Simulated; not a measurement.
# Phonons of P (Cmce, 4 atoms in the cell) against volume, part 3 of 3

Wanted: Grüneisen parameters and pressure coefficients of the modes of P (Cmce, 4 atoms in the cell).

DFT PBE+D3(BJ), scalar-relativistic, plane waves, PAW; PAW set soft_1.

So far, highest optical mode at the zone centre (no LO-TO term) (cm⁻¹): step 5 (zone-centre response at rest) 462; step 7 (volume ratio 1.06) 462.

## 9. Zone-centre modes of the member: 0.9 times the volume at rest

The zone-centre modes follow for 0.9 times the volume at rest.

File input.yaml:

```yaml
crystal:
  lattice:
    - [1.6743173266, -4.9353100655, 0.0]
    - [1.6743173266, 4.9353100655, 0.0]
    - [0.0, 0.0, 3.8434527716]
  atoms:
    - { symbol: P, position: [0.8888793526, 0.1111206474, 0.0582883272] }
    - { symbol: P, position: [0.6111206474, 0.3888793526, 0.5582883272] }
    - { symbol: P, position: [0.1111206474, 0.8888793526, 0.9417116728] }
    - { symbol: P, position: [0.3888793526, 0.6111206474, 0.4417116728] }
kpoints:
  mp_grid: { grid: [16, 16, 12] }
hamiltonian:
  xc: pbe
  dispersion: d3bj
  pseudopotentials: { kind: paw, paw: { folder: soft_1 } }
scf:
  occupations: { method: methfessel_paxton, width: 0.2 }
output:
  eigenvalues: true
phonons:
  method: dfpt
```

On the command line:

```console
$ dft run input.yaml --threads 4 --pin off --max-ram 16384MiB --backend cpu --events-out ev --progress --plain --runs-dir out
```

Numbers of over 12 decimals in the logs are rounded to 6 here.

The program printed:

```text
[...]
Crystal: 4 atoms, lattice volume = 63.519 Å³
Basis set: ecut = 420 eV, 1253 PW (Γ), exchange–correlation on 72×72×60 points (8 copies of the dense FFT grid, shifted against one another)
Bands: 14, of which v1, the nominal top of the filled ones, is band 10 counted from 1 (9 counted from 0)
Symmetry: 8 space group operations
k-points: 826 of 3072 (irreducible under 2 space group operations, time reversal used)
[...]
k-point 1: bands = [... 6 lower, 5.5817, 6.8164, 7.8066, 8.4244, 11.0329, 11.7449, 12.1338, 13.6092]
  k-point 2: bands = [... 6 lower, 5.6372, 6.8905, 7.8701, 8.6620, 11.1764, 11.7609, 12.8009, 12.8624]
  k-point 825: bands = [... 6 lower, 7.6028, 7.6028, 8.9700, 8.9700, 10.9650, 10.9650, 12.0956, 12.0956]
[...]
ASR residual: 2.563e-5 → 0.000e0 eV/Å²; symmetrization residual: 8.780e-7 eV/Å²
[...]
ASR residual per site (eV/Å²): 2.56e-5 2.56e-5 2.56e-5 2.56e-5
[...]
[key lines of the parts left out:]
SCF converged after 9 iterations
Free energy (F): -3024.091319 eV
Fermi energy:    9.916839 eV
```

Wall time 36 s (4 threads of Intel Xeon 6975P-C (Granite Rapids), shared host); peak memory 2.4 GiB.

This step gave:

```yaml
sum_rule_residual_before_enforcement: 2.56e-5 eV/Å²
highest_optical_mode_at_the_zone_centre_no_lo_to_term: 448.5 cm⁻¹
lowest_optical_zone_centre_mode: 44.82 cm⁻¹
```

Patterns of degenerate modes are one choice out of their space. Modes at Γ:

```tsv
mode	frequency (cm⁻¹)	symmetry
1	0.0	acoustic
2	0.0	acoustic
3	0.0	acoustic
4	44.8	B1u
5	171.3	B1g
6	204.1	B3g
7	374.1	B3g
8	381.9	Ag
9	396.2	B2g
10	401.6	Au
11	422.2	Ag
12	448.5	B2u
```

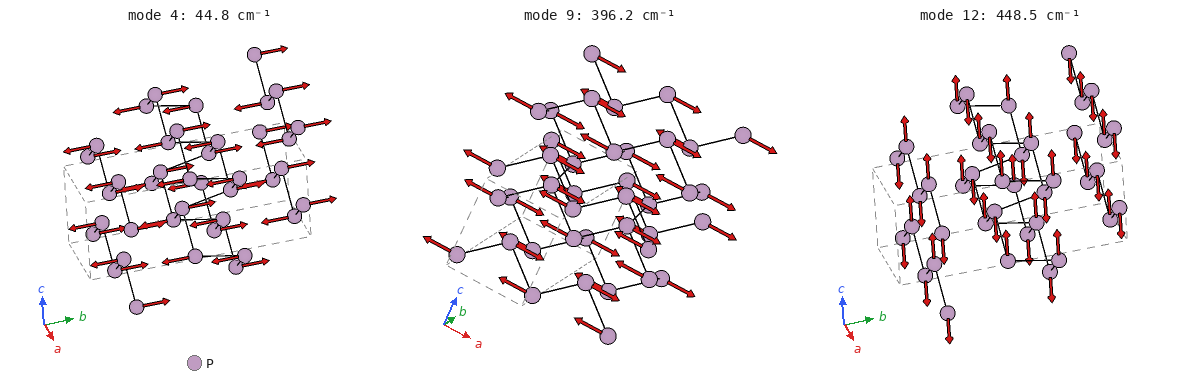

Displacement patterns of modes 4, 9 and 12 at Γ; arrows are exaggerated. 2×1×2 conventional cells are drawn. Some periodic images of atoms are drawn too.

The lowest optical mode is real, 44.8 cm⁻¹, and the highest lies at 448.5 cm⁻¹.

For the highest optical mode at the zone centre (no LO-TO term), step 5 gave 462 cm⁻¹; this run, with volume ratio 0.9, gives 449 cm⁻¹ (-3 %).

## 10. All members side by side

The members are set side by side, also those not shown above.

Each row is one cell with its response, relaxed at fixed volume as far as symmetry leaves anything free; energies are extrapolated to zero smearing, and E0 is that at rest; shape and atoms are relaxed in each cell where symmetry leaves them free; all runs use 16×16×12 k points and Methfessel-Paxton smearing of 0.2 eV. State of the crystal along the series:

```tsv
volume ratio	V (Å³/atom)	pressure (GPa)	E - E0 (meV/atom)	first cell vector (Å)	third cell vector (Å)
0.9	15.88	3.284	16.49	5.212	3.844
0.92	16.23	2.42	10.23	5.244	3.907
0.94	16.59	1.74	5.678	5.271	3.975
0.96	16.94	1.15	2.522	5.297	4.045
0.98	17.29	0.5759	0.6184	5.326	4.111
0.99	17.47	0.2829	0.1487	5.343	4.139
1	17.64	8.97e-4	0	5.362	4.167
1.02	18	-0.5184	0.5951	5.401	4.219
1.04	18.35	-0.9663	2.245	5.442	4.267
1.06	18.7	-1.35	4.806	5.486	4.313
```

Each mode is tracked from rest by its pattern, and modes that stay within 0.3 cm⁻¹ of each other stand once; shape and atoms are relaxed in each cell where symmetry leaves them free; all runs use 16×16×12 k points and Methfessel-Paxton smearing of 0.2 eV. Optical modes along the series:

```tsv
V (Å³/atom)	mode 4 B1u (cm⁻¹)	mode 5 B1g (cm⁻¹)	mode 6 B3g (cm⁻¹)	mode 7 Ag (cm⁻¹)	mode 8 B3g (cm⁻¹)	mode 9 Au (cm⁻¹)	mode 10 B2g (cm⁻¹)	mode 11 Ag (cm⁻¹)	mode 12 B2u (cm⁻¹)
15.88	44.82	171.3	204.1	381.9	374.1	401.6	396.2	422.2	448.5
16.23	54.04	173.5	207.3	377.2	379.3	405.7	403.7	427.7	452.1
16.59	64.72	175.8	210.6	373.1	386.4	410	411.4	435.5	455.9
16.94	74.35	178	213.5	370.1	393.5	413.5	417	441.8	459.1
17.29	83.03	179.7	215.8	368.6	399.1	415.3	420.2	445.8	461.1
17.47	86.3	180.4	216.5	367.1	400.8	415.6	421	447	461.7
17.64	89.12	181	217.1	365	402.4	415.7	421.5	447.7	462
18	93.95	182	218.1	360	405.1	415.4	421.9	448.3	462.2
18.35	98.22	182.9	218.8	355.7	407.6	415	422	448.5	462.2
18.7	102	183.8	219.5	351.8	409.8	414.5	421.9	448.5	461.9
```

From cubic fits (parabolas where under five rows exist) of ln ω and P against ln V through the rows within about 4 % of rest: γ = −d ln ω / d ln V and dω/dP = γ ω / B. Slopes at rest:

```tsv
mode	fitted frequency at rest (cm⁻¹)	Grüneisen parameter γ	dω/dP (cm⁻¹/GPa)
mode 4 B1u	89.2	-2.96	-9.57
mode 5 B1g	181	-0.31	-2.06
mode 6 B3g	217.1	-0.25	-1.96
mode 7 Ag	364.9	0.62	8.19
mode 8 B3g	402.4	-0.35	-5.14
mode 9 Au	415.7	0	0.03
mode 10 B2g	421.5	-0.08	-1.26
mode 11 Ag	447.7	-0.13	-2.04
mode 12 B2u	462	-0.05	-0.91
```

## 11. Outcome

| Item | Value |
| --- | --- |
| members | 10 |
| highest optical mode at the zone centre (no LO-TO term), at rest | 462.0 cm⁻¹ |
| bulk modulus at rest | 27.6 GPa |
| mode 9 Au, γ | 0.00 |
| mode 10 B2g, γ | -0.08 |
| mode 11 Ag, γ | -0.13 |
| mode 12 B2u, γ | -0.05 |

**Reading.** The series spans -1.3 to 3.3 GPa, and the slope at rest gives a bulk modulus of 28 GPa. Among the modes in the table of slopes γ runs from -2.96 (mode 4 B1u) to 0.62 (mode 7 Ag). A negative γ means that the mode softens under pressure. One k mesh and one cutoff serve the ground states and modes of all volumes. These are harmonic frequencies at zero temperature: anharmonic shifts, linewidths and thermal expansion are left out. With no gap, or one that is small against the smearing, the frequencies hang on the k mesh and the smearing, most of all near Kohn anomalies. In the phonons the program holds the C6 weights of the dispersion term fixed, leaving out their change with coordination. Only the zone centre was solved, so an instability at another wavevector cannot show here.

Comparison with the measured values:

| quantity | measured | PBE+D3(BJ), PAW; PAW set soft_1 |
| --- | --- | --- |
| lattice constant a (Å) | 3.313 | 3.322 (+0.3 %) |
| lattice constant b (Å) | 10.473 | 10.197 (-2.6 %) |
| lattice constant c (Å) | 4.374 | 4.167 (-4.7 %) |
| Raman mode, A_g^1 (cm⁻¹) | 361 | 365 (+1.1 %) |
| Raman mode, A_g^2 (cm⁻¹) | 466 | 448 (-3.9 %) |

Measured values from arxiv:1511.02668 (2015) and pmc:6362402 (2019).

**Verdict.** The lattice constant a is off by +0.3 %: good agreement. The lattice constant b is off by -2.6 %: a clear miss. The lattice constant c is off by -4.7 %: a clear miss. The Raman mode is off by +1.1 %: good agreement. The Raman mode is off by -3.9 %: fair agreement. The grades are ours: good and fair within 0.7 and 1.5 % for the lattice constant a, 0.7 and 1.5 % for the lattice constant b, 0.8 and 2 % for the lattice constant c and 3 and 7 % for the Raman mode. 1 further measured lines are left out: they lack a usable label, or no computed mode of their label or degeneracy could be paired (by label, or within 15 % without labels). For lattice constants and Raman mode the calculation has a static lattice, without zero-point motion or thermal expansion.

[Logs are printed without paths, hosts, clocks, repeated set-up lines and the standing remarks that a program may print on its own settings, such as how far it seeks lower states.]

[Hosts, paths, dates, database ids (printed as entryN), source tags and the programs' standing remarks are cut or masked in the printed files.]
